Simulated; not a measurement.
## P₁₆F: geometry relaxation (part 1 of 2)

System: P₁₆F (slab, 17 atoms in the cell).
Method: DFT PBE+D3(BJ), scalar-relativistic, plane waves, PAW, no spin polarisation.

The structure derives from an entry of the Crystallography Open Database. The input holds or restrains some coordinates. Forces given for the steps count only the free coordinates. It belongs to a series of runs on one base structure; here: F over the place (0/4, 0/4) of the surface cell, its height relaxed. Figures and captions count atoms from 1; the log counts them from 0 in places.

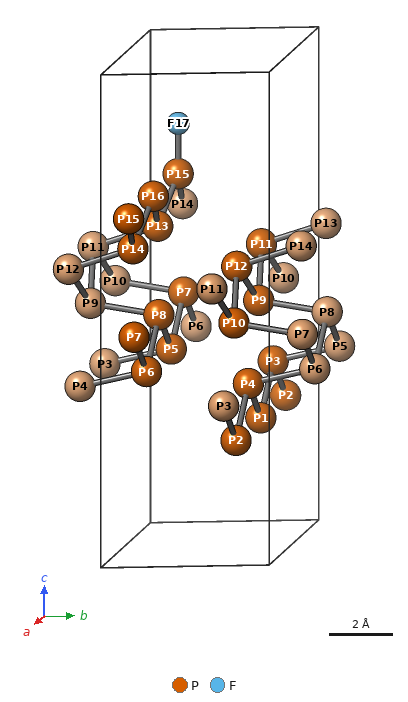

The starting structure (ball-and-stick view of the cell of the calculation, with the vacuum cut short, seen slightly off an axis; neighbours outside the cell are drawn fainter; atoms are numbered from 1 in the order of the input). An atom can appear more than once, as a periodic image. Near neighbours in the periodic cell (some may lie outside the picture): P has 2 P at 2.16 to 2.23 Å; P has 3 P at 2.16 to 2.25 Å; P has 1 F at 1.64 Å and 2 P at 2.16 Å; F has 1 P at 1.64 Å.

**The input**
```yaml
crystal:
  lattice:
    - [6.6450484625, 0.0, 0.0]
    - [-1.6612621156, 5.0957603527, 0.0]
    - [0.0, 0.0, 26.734506721]
  atoms:
    - { symbol: P, position: [0.4468098299, 0.7872393196, 0.317941157] }
    - { symbol: P, position: [0.9468098299, 0.7872393196, 0.317941157] }
    - { symbol: P, position: [0.1968098299, 0.7872393196, 0.3734579102] }
    - { symbol: P, position: [0.6968098299, 0.7872393196, 0.3734579102] }
    - { symbol: P, position: [0.3031901701, 0.2127606804, 0.3958715733] }
    - { symbol: P, position: [0.8031901701, 0.2127606804, 0.3958715733] }
    - { symbol: P, position: [0.0531901701, 0.2127606804, 0.4513883264] }
    - { symbol: P, position: [0.5531901701, 0.2127606804, 0.4513883264] }
    - { symbol: P, position: [0.4435563462, 0.7738938339, 0.4608262082] }
    - { symbol: P, position: [0.9435563462, 0.7738938339, 0.4608262082] }
    - { symbol: P, position: [0.1782050437, 0.712338229, 0.5153751434] }
    - { symbol: P, position: [0.6782050437, 0.712338229, 0.5153751434] }
    - { symbol: P, position: [0.2819290759, 0.1260341662, 0.5445692564] }
    - { symbol: P, position: [0.7819290759, 0.1260341662, 0.5445692564] }
    - { symbol: P, position: [0.0448537468, 0.177734491, 0.5952537821] }
    - { symbol: P, position: [0.5448537468, 0.177734491, 0.5952537821] }
    - { symbol: F, position: [0.0448537468, 0.177734491, 0.656597723] }
basis:
  ecutwfc: 420
kpoints:
  mp_grid: { grid: [5, 6, 1] }
hamiltonian:
  xc: pbe
  dispersion: d3bj
scf:
  occupations: { method: gaussian, width: 0.1 }
output:
  forces: true
  eigenvalues: true
  write_density: true
  write_potential: true
  elf: true
  volumetric_format: npy
relax:
  adjacent_minimum: "off"
  f_tol: 0.02
  max_steps: 25
  constraints:
    - { sites: [0, 1, 2, 3, 4, 5, 6, 7, 8, 9, 10, 11, 12, 13, 14, 15] }
    - { site: 16, fix: xy }
efield:
  axis: 3
  dipole_correction: true
  ramp_width: 0.04
```

Launch command:
```bash
dft run input.yaml --threads 2 --pin off --max-ram 5120MiB --backend cpu --events-out ev --progress --plain --runs-dir out
```

**The program's output**
```
Engine: dft, aarch64-unknown-linux-gnu
Pseudopotentials: kind: paw
Pseudopotential: P, paw, valence charge 5, recommended cutoff 420 eV (normal), P.paw
Pseudopotential: F, paw, valence charge 7, recommended cutoff 420 eV (normal), F.paw
Functional definition: PBE
  parameter kappa = 0.804
  parameter beta = 0.06672455060314922
  exchange = pbe_x(kappa = kappa, mu = beta*pi^2/3)
  correlation = pbe_c(beta = beta)
Crystal: 17 atoms, lattice volume = 905.272 Å³
Basis set: ecut = 420 eV, 17635 PW (Γ), exchange–correlation on 90×72×360 points (8 copies of the dense FFT grid, shifted against one another)
Bands: 61, of which v1, the nominal top of the filled ones, is band 44 counted from 1 (43 counted from 0)
Symmetry: 1 space group operations
Space group: P1 (ITA 1), of the structure as read, at distance tolerance 9.7e-5 Å
k-points: 16 of 30 (time reversal used)
Non-local potential: P, projectors of the file, l = 0: 2, l = 1: 2, l = 2: 2
Non-local potential: F, projectors of the file, l = 0: 2, l = 1: 2, l = 2: 1
PAW form: soft (Blöchl's): semilocal exchange-correlation on the pseudo side does not see the compensation charge
PAW one-centre angular grid: P, 110 points (default); XC on 64 Gauss nodes
PAW one-centre angular grid: F, 110 points (default); XC on 64 Gauss nodes
Initial density: superposition of atomic densities (neutral atoms: chi_scale 0, normalization atom), corrected by the library's trained network
Initial wavefunctions: pseudopotential atomic-orbital guess
Functional: x = pbe(κ = 0.804, μ = 0.2195149727645171), c = pbe(β = 0.06672455060314922)
SCF iter   1: F=—  HF=-12899.957279 eV  |F-HF|=—  |Δ(HF+E_count)|=         —  Δρ=3.21e-3  dr2=4.28e-1  ethr=1.77e-3  p=0.017 e·Å  D=3.41e-3 V/Å  ΔV_dip=-0.09 eV  dr2_dipole=1.08e-1  V_vac-E_F(+/−)=5.60/5.69 eV  ⟨swp⟩=11.5  Hψ=6573  notcnv=0  defer=6
efield: sawtooth ramp at fractional position 0.9673 (placed from the atoms, in the widest stretch of the axis that holds none; the zero of the levels goes with the place), width 0.0400; the density the first Hamiltonian is built on has a dipole p = 0.017 e·Å; the dipole correction subtracts the counter field D = 3.41e-3 V/Å, which shifts the + side's vacuum level by -0.09 eV against the − side's; the planar-averaged density in the ramp window peaks in size at 3.6e-6 e/Å³
preconditioner: auto → LDOS  [metal: Δε(μ)=0.021 eV  Ē_g=8.801 eV  σ=0.100 eV  W_gap=0.12  n_scr=90 (ndim 8)  ℏωp=11.4 eV  f_vac=0.601  D(μ)=7.05/eV (n_scr^D=20)  β→1.0]
SCF iter   2: F=—  HF=-12899.933085 eV  |F-HF|=—  |Δ(HF+E_count)|=   2.42e-2  Δρ=2.11e-3  dr2=1.31e-1  ethr=4.91e-4  p=-0.060 e·Å  D=-1.20e-2 V/Å  ΔV_dip=0.32 eV  dr2_dipole=2.83e-2  V_vac-E_F(+/−)=5.60/5.28 eV  ⟨swp⟩=2.6  Hψ=1746  notcnv=0  defer=157
SCF iter   3: F=—  HF=-12899.915878 eV  |F-HF|=—  |Δ(HF+E_count)|=   1.72e-2  Δρ=5.78e-4  dr2=1.38e-2  ethr=1.50e-4  p=-0.037 e·Å  D=-7.47e-3 V/Å  ΔV_dip=0.20 eV  dr2_dipole=1.56e-3  V_vac-E_F(+/−)=5.56/5.36 eV  ⟨swp⟩=2.0  Hψ=1306  notcnv=0  defer=157
SCF iter   4: F=—  HF=-12899.914165 eV  |F-HF|=—  |Δ(HF+E_count)|=   1.71e-3  Δρ=2.25e-4  dr2=1.49e-3  ethr=1.59e-5  p=-0.044 e·Å  D=-8.84e-3 V/Å  ΔV_dip=0.24 eV  dr2_dipole=7.49e-6  V_vac-E_F(+/−)=5.57/5.33 eV  ⟨swp⟩=2.2  Hψ=1466  notcnv=0  defer=157
SCF iter   5: F=—  HF=-12899.913974 eV  |F-HF|=—  |Δ(HF+E_count)|=   1.91e-4  Δρ=1.18e-4  dr2=5.15e-4  ethr=1.72e-6  p=-0.046 e·Å  D=-9.26e-3 V/Å  ΔV_dip=0.25 eV  dr2_dipole=4.99e-5  V_vac-E_F(+/−)=5.57/5.32 eV  ⟨swp⟩=2.1  Hψ=1468  notcnv=0  defer=40
SCF iter   6: F=—  HF=-12899.913937 eV  |F-HF|=—  |Δ(HF+E_count)|=   3.74e-5  Δρ=5.98e-5  dr2=9.94e-5  ethr=5.92e-7  p=-0.046 e·Å  D=-9.27e-3 V/Å  ΔV_dip=0.25 eV  dr2_dipole=1.20e-5  V_vac-E_F(+/−)=5.57/5.32 eV  ⟨swp⟩=2.6  Hψ=1267  notcnv=0  defer=40
SCF iter   7: F=—  HF=-12899.913928 eV  |F-HF|=—  |Δ(HF+E_count)|=   9.13e-6  Δρ=2.22e-5  dr2=1.61e-5  ethr=1.14e-7  p=-0.046 e·Å  D=-9.25e-3 V/Å  ΔV_dip=0.25 eV  dr2_dipole=3.06e-6  V_vac-E_F(+/−)=5.57/5.32 eV  ⟨swp⟩=2.9  Hψ=1386  notcnv=0  defer=40
SCF iter   8: F=-12899.913925 eV  HF=-12899.913927 eV  |F-HF|=2.21e-6  |Δ(HF+E_count)|=   5.84e-7  Δρ=7.92e-6  dr2=2.47e-6  ethr=1.15e-8  p=-0.046 e·Å  D=-9.23e-3 V/Å  ΔV_dip=0.25 eV  dr2_dipole=6.48e-7  V_vac-E_F(+/−)=5.57/5.32 eV  ⟨swp⟩=23.6  Hψ=11185  notcnv=0
SCF 1 converged in 8 iterations: F = -12899.913925 eV  dr2 = 2.47e-6
  greatest PAW one-centre occupation: 0.935 electrons in one spin orbital (limit 2), on the F atom at site 16 (counted from 0), in its partial waves of l = 0
relax step   1: F+E_penalty+E_count = -12899.91392491 eV  Δ(F+E_penalty+E_count) = +0.000e0 eV  max|allowed force component| = 6.635e-2 eV/Å  Δτ_max = 0.0000 Å  (8 SCF iters, dr2 threshold 1.00e-5 eV, accepted)
Initial density: handed on by an earlier stage of this run
Initial wavefunctions: those handed on with the density
iter 1 solved again at ethr=2.78e-8 eV; its pass at ethr=3.10e-3 eV (dr2=2.42e-5 eV) is discarded
SCF iter   1: F=—  HF=-12899.914008 eV  |F-HF|=—  |Δ(HF+E_count)|=         —  Δρ=4.01e-5  dr2=2.42e-5  ethr=2.78e-8  p=-0.046 e·Å  D=-9.23e-3 V/Å  ΔV_dip=0.25 eV  dr2_dipole=1.04e-5  V_vac-E_F(+/−)=5.57/5.32 eV  ⟨swp⟩=2.0  Hψ=2868  notcnv=0
efield: sawtooth ramp at fractional position 0.9673 (handed on by an earlier solve), width 0.0400; the density the first Hamiltonian is built on has a dipole p = -0.046 e·Å; the dipole correction subtracts the counter field D = -9.23e-3 V/Å, which shifts the + side's vacuum level by +0.25 eV against the − side's; the planar-averaged density in the ramp window peaks in size at 6.4e-7 e/Å³
preconditioner: auto → LDOS  [metal: Δε(μ)=0.029 eV  Ē_g=8.805 eV  σ=0.100 eV  W_gap=0.16  n_scr=90 (ndim 8)  ℏωp=11.4 eV  f_vac=0.599  D(μ)=7.19/eV (n_scr^D=20)  β→1.0]
SCF iter   2: F=—  HF=-12899.913977 eV  |F-HF|=—  |Δ(HF+E_count)|=   3.07e-5  Δρ=1.26e-5  dr2=2.96e-6  ethr=2.78e-8  p=-0.045 e·Å  D=-9.03e-3 V/Å  ΔV_dip=0.24 eV  dr2_dipole=7.52e-7  V_vac-E_F(+/−)=5.56/5.32 eV  ⟨swp⟩=2.0  Hψ=1515  notcnv=0
SCF iter   3: F=—  HF=-12899.913978 eV  |F-HF|=—  |Δ(HF+E_count)|=   7.34e-7  Δρ=3.74e-6  dr2=6.24e-7  ethr=3.41e-9  p=-0.045 e·Å  D=-9.08e-3 V/Å  ΔV_dip=0.24 eV  dr2_dipole=1.78e-7  V_vac-E_F(+/−)=5.56/5.32 eV  ⟨swp⟩=2.0  Hψ=1518  notcnv=0
SCF iter   4: F=-12899.913978 eV  HF=-12899.913978 eV  |F-HF|=5.98e-8  |Δ(HF+E_count)|=   5.19e-8  Δρ=1.48e-6  dr2=7.39e-8  ethr=1.15e-10  p=-0.045 e·Å  D=-9.07e-3 V/Å  ΔV_dip=0.24 eV  dr2_dipole=2.06e-8  V_vac-E_F(+/−)=5.56/5.32 eV  ⟨swp⟩=12.7  Hψ=8684  notcnv=0
SCF 2 converged in 4 iterations: F = -12899.913978 eV  dr2 = 7.39e-8
relax step   2: F+E_penalty+E_count = -12899.91397795 eV  Δ(F+E_penalty+E_count) = -5.304e-5 eV  max|allowed force component| = 4.891e-2 eV/Å  Δτ_max = 0.0009 Å  (4 SCF iters, accepted)
SCF iter   1: F=—  HF=-12899.914086 eV  |F-HF|=—  |Δ(HF+E_count)|=         —  Δρ=1.12e-4  dr2=1.32e-4  ethr=2.18e-6  p=-0.045 e·Å  D=-9.07e-3 V/Å  ΔV_dip=0.24 eV  dr2_dipole=4.81e-5  V_vac-E_F(+/−)=5.56/5.32 eV  ⟨swp⟩=2.0  Hψ=1938  notcnv=0
efield: sawtooth ramp at fractional position 0.9673 (handed on by an earlier solve), width 0.0400; the density the first Hamiltonian is built on has a dipole p = -0.045 e·Å; the dipole correction subtracts the counter field D = -9.07e-3 V/Å, which shifts the + side's vacuum level by +0.24 eV against the − side's; the planar-averaged density in the ramp window peaks in size at 6.5e-7 e/Å³
preconditioner: auto → LDOS  [metal: Δε(μ)=0.029 eV  Ē_g=8.807 eV  σ=0.100 eV  W_gap=0.16  n_scr=90 (ndim 8)  ℏωp=11.4 eV  f_vac=0.599  D(μ)=7.19/eV (n_scr^D=20)  β→1.0]
SCF iter   2: F=—  HF=-12899.914068 eV  |F-HF|=—  |Δ(HF+E_count)|=   1.79e-5  Δρ=3.49e-5  dr2=2.29e-5  ethr=1.51e-7  p=-0.043 e·Å  D=-8.52e-3 V/Å  ΔV_dip=0.23 eV  dr2_dipole=7.46e-6  V_vac-E_F(+/−)=5.55/5.32 eV  ⟨swp⟩=2.0  Hψ=1832  notcnv=0
SCF iter   3: F=—  HF=-12899.914037 eV  |F-HF|=—  |Δ(HF+E_count)|=   3.18e-5  Δρ=7.22e-6  dr2=8.17e-7  ethr=2.63e-8  p=-0.043 e·Å  D=-8.65e-3 V/Å  ΔV_dip=0.23 eV  dr2_dipole=6.11e-8  V_vac-E_F(+/−)=5.55/5.32 eV  ⟨swp⟩=2.1  Hψ=1519  notcnv=0
SCF iter   4: F=—  HF=-12899.914037 eV  |F-HF|=—  |Δ(HF+E_count)|=   1.19e-7  Δρ=2.35e-6  dr2=1.57e-7  ethr=1.15e-10  p=-0.043 e·Å  D=-8.64e-3 V/Å  ΔV_dip=0.23 eV  dr2_dipole=2.86e-8  V_vac-E_F(+/−)=5.55/5.32 eV  ⟨swp⟩=17.6  Hψ=9240  notcnv=0
SCF iter   5: F=-12899.914037 eV  HF=-12899.914037 eV  |F-HF|=3.92e-9  |Δ(HF+E_count)|=   1.32e-7  Δρ=9.89e-7  dr2=3.40e-8  ethr=1.15e-10  p=-0.043 e·Å  D=-8.63e-3 V/Å  ΔV_dip=0.23 eV  dr2_dipole=7.57e-9  V_vac-E_F(+/−)=5.55/5.32 eV  ⟨swp⟩=10.3  Hψ=6627  notcnv=0
SCF 3 converged in 5 iterations: F = -12899.914037 eV  dr2 = 3.40e-8
relax step   3: F+E_penalty+E_count = -12899.91403679 eV  Δ(F+E_penalty+E_count) = -5.883e-5 eV  max|allowed force component| = 1.131e-3 eV/Å  Δτ_max = 0.0025 Å  (5 SCF iters, accepted)
```

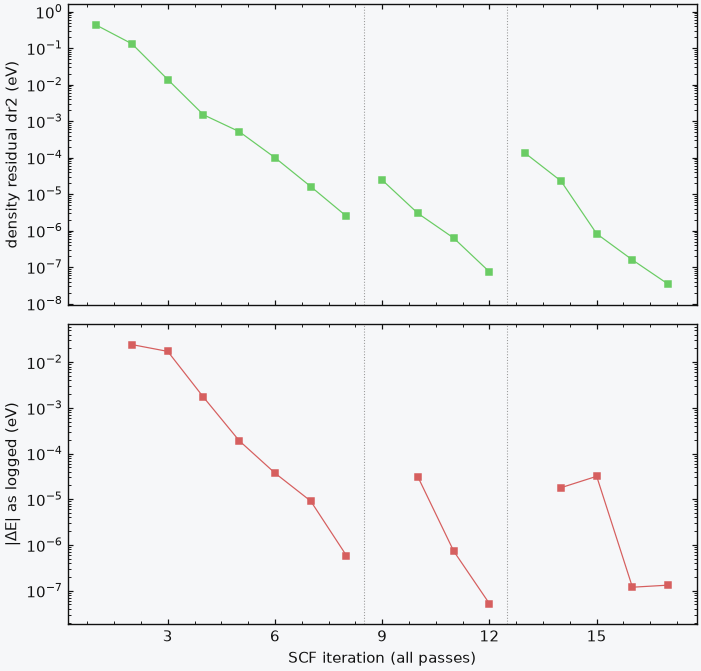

Convergence of the self-consistent field: density residual dr2 and size of the energy change against the SCF iteration. The dotted lines part the SCF passes of the relaxation: geometry steps, rejected trials and re-solves on a re-selected basis. The passes take 8, 4 and 5 iterations.

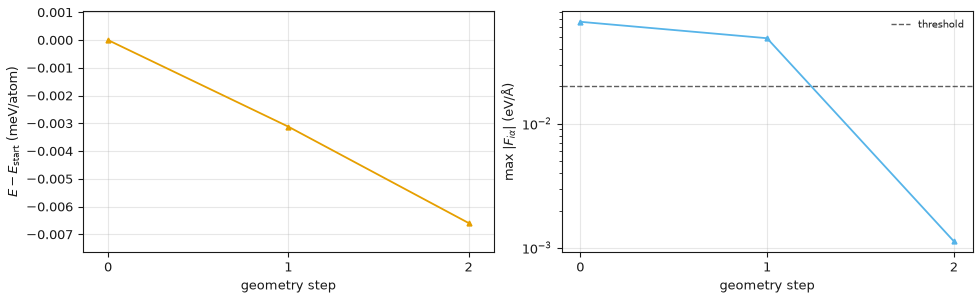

Progress of the restrained relaxation, step by step (the first geometry is step 0 here and step 1 in the log). The energy falls by next to nothing (0.0 meV per atom) in 2 geometry steps. The largest force component goes from 0.066 to 0.0011 eV/Å. No atom moves by more than 0.005 Å. The cell doesn't change.

```
WARN: The output density's exchange-correlation potential varies sharply where the density is thin. Do not read a vacuum level from v_tot or v_xc, or from such a field of the output density. On a cell that repeats whose density bears no net charge and no dipole along the vacuum's axis use v_es (v_loc + v_h of the components); under efield.dipole_correction with no amplitude use v_es + v_field, which holds any external_charges[].barrier, or the levels of the report's work_function block, which leave it out; under a non-zero efield.amplitude the vacuum is tilted and has no level; on a cell that repeats and bears such a dipole with no correction it is tilted too, and efield.dipole_correction with no amplitude gives each side of its ramp a level where efield: is served; in a cell that repeats whose density bears a net charge (total_charge, or a fill off its count) it is curved and has none; of a slab under crystal.periodic whose density bears no net charge use v_es, which has a level on each side, short of where the two are joined; of another it falls or rises all the way out and has none; of a slab beside external_charges read slab_vacuum_level instead, which it has where they leave it neutral. The grid or the basis barely resolves most such structure, and the values can differ between equally converged runs; as a rule a tighter scf.convergence.dr2_threshold does not remove it. Where the density itself ripples (under the LDA too) a higher basis.ecutwfc lessens it. The files hold the spikes' plane waves up to the density's cutoff. Files: v_tot_of_output_density and the like, and their columns of v_z.tsv (output.write_potential); v_xc_of_output_density and the like, and their columns of v_comp_z.tsv (output.write_potential_components). Measured: with its Gaussian average of σ = 0.25 Å subtracted twice, the exchange-correlation potential is over 0.1 eV at 885 of the grid points where the equally averaged density (valence and model cores) is under 1e-3 e/Å³, and 0.553 eV at the most among them, at an averaged density of 9.6e-4 e/Å³. The input density's (outcome.potential() and, of a run that writes arrays, v_tot and v_xc) is over 0.1 eV, so measured, at 889 points of its own thin density, 0.553 eV at the most. See output.write_potential in the manual, Limitations
SCF converged after 5 iterations
Free energy (F): -12899.914037 eV
Harris-Foulkes:  -12899.914037 eV  (|F-HF|=3.92e-9)
Internal energy: -12899.878115 eV  (E = F + TS)
E sigma→0 (E₀):  -12899.896076 eV
Entropy (-TS):   -0.035922 eV (-2.113 meV/atom)
Fermi energy:    -1.117266 eV
Dipole field:    D = -0.008690 V/Å  (p = -0.043473 e·Å, saw-weighted, corrected)
Work function:   Φ+ = 5.5534 eV   Φ− = 5.3211 eV
Levels:          The Fermi level and band energies are counted from a zero that moves with the ramp; work functions are not
```

Time and hardware: the PBE+D3(BJ) relaxation behind this (17 atoms in its input) took 2.4 min of wall time on 2 threads of Arm Neoverse V2, with a peak memory of 1.4 GiB. The host was shared, and the program was a development build.
